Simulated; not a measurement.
# The band structure of BiTeI by LDA, PBEsol and PBE

BiTeI (space group P3m1, No. 156), a = 4.396 Å and c = 7.223 Å. The same cell and path were run with LDA, PBEsol and PBE. Each set has its zero at its own valence-band top.

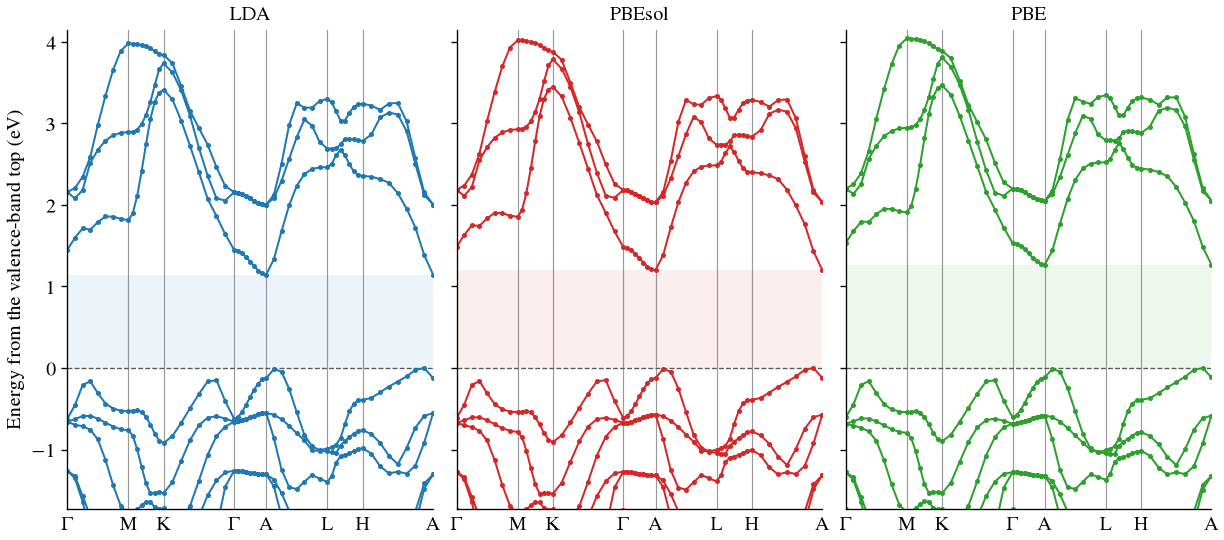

| functional | gap on the path (eV) | smallest vertical gap (eV) | valence top | conduction bottom |
| --- | --- | --- | --- | --- |
| LDA | 1.15 | 1.27 | between A and H (about 12 % of the way from A) | A |
| PBEsol | 1.20 | 1.32 | between A and H (about 12 % of the way from A) | A |
| PBE | 1.27 | 1.38 | between A and H (about 12 % of the way from A) | A |

PBE gives the widest gap on this path, 1.27 eV, and LDA the narrowest, 1.15 eV: 0.12 eV apart. Both band edges stay at the same points. The run leaves out spin–orbit coupling, which for Bi and I splits and shifts bands noticeably.

Values given without a source come from calculations.

Wall times of the underlying runs (BiTeI, 3 atoms, k-mesh 9×9×4, cutoff 420 eV), all on 4 threads of Arm Neoverse V2, shared host:

| run | level | dense mesh | wall time |
| --- | --- | --- | --- |
| relaxation of atoms | LDA | – | 18 s |
| SCF, dense-mesh levels and bands, from a saved state | LDA | 18×18×8 | 26 s |
| SCF | PBE | – | 4.1 s |
| SCF, dense-mesh levels and bands, from a saved state | PBE | 12×12×8 | 16 s |
| SCF | PBEsol | – | 4.1 s |
| SCF, dense-mesh levels and bands, from a saved state | PBEsol | 12×12×8 | 15 s |
